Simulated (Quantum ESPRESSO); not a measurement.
# NaIrO₃: crystal structure

NaIrO₃, orthorhombic, space group Cmcm (No. 63), with a = 3.073 Å, b = 10.242 Å and c = 7.148 Å. The picture shows the structure after relaxing cell and atoms with PBEsol in Quantum ESPRESSO.

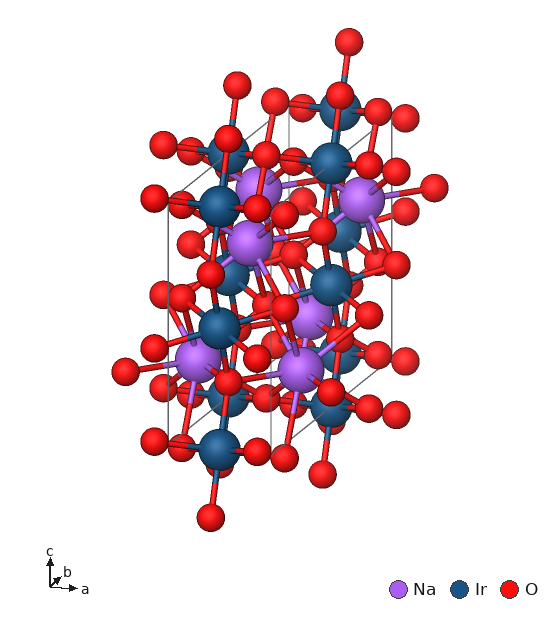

Thin lines mark the conventional cell. Atoms beyond the cell are drawn where they complete the neighbours of those inside.

**How many O atoms surround each Na, and how far away?** Eight O, two at 2.37 Å and six at 2.50–2.60 Å.

**How many O atoms surround each Ir, and how are they arranged?** Six O, at the corners of a distorted octahedron, 1.94–1.97 Å away.

The run (Quantum ESPRESSO's pw.x, cell relaxation, PBEsol, NaIrO3, 10 atoms, k-mesh 8×8×4, cutoff 612.3 eV) took 14 min on 4 MPI ranks of Arm Neoverse V2, shared host.

[This study's Quantum ESPRESSO runs used version 7.5.]
